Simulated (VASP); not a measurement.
# Electronic density of states of AlFe, spin by spin

AlFe (space group Pm3̄m, No. 221), with a = 2.860 Å. Computed with optB86b-vdW in VASP (11 × 11 × 11 k-points). The cell was relaxed with optB86b-vdW. Zero is the Fermi level. The minority spin is drawn to the left.

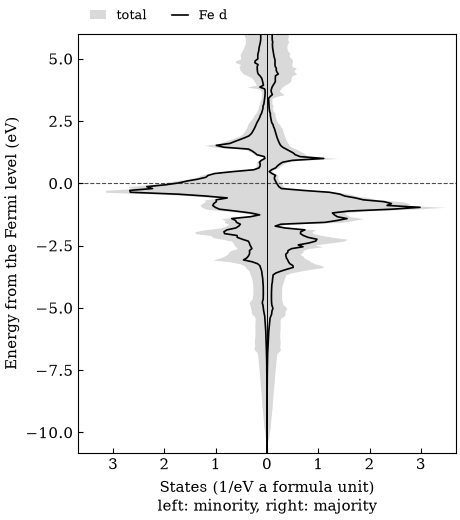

The majority spin holds 0.70 more electrons a formula unit than the minority spin, so the spin moment is 0.70 μB. At the Fermi level the majority spin has 0.27 and the minority spin 2.1 states per eV and formula unit, 7.7 times as many in the minority spin. The Fe d states of the majority spin lie lower: their centre is at −0.7 eV, that of the minority spin at −0.1 eV, a splitting by exchange of 0.6 eV. optB86b-vdW tends to exaggerate the moments of weak itinerant magnets. Of the few simple magnetic orders tried, parallel moments have the lowest energy. That alone doesn't make AlFe a ferromagnet, since spirals and orders with longer periods weren't among them. The curves by orbital count only what lies inside spheres round the atoms.

The run (VASP, SCF and DOS, optB86b-vdW, spin-polarised, AlFe, 2 atoms, k-mesh 11×11×11, cutoff 400 eV) took 15 s on 4 MPI ranks of AMD EPYC 9R45 (Zen 5), shared host.
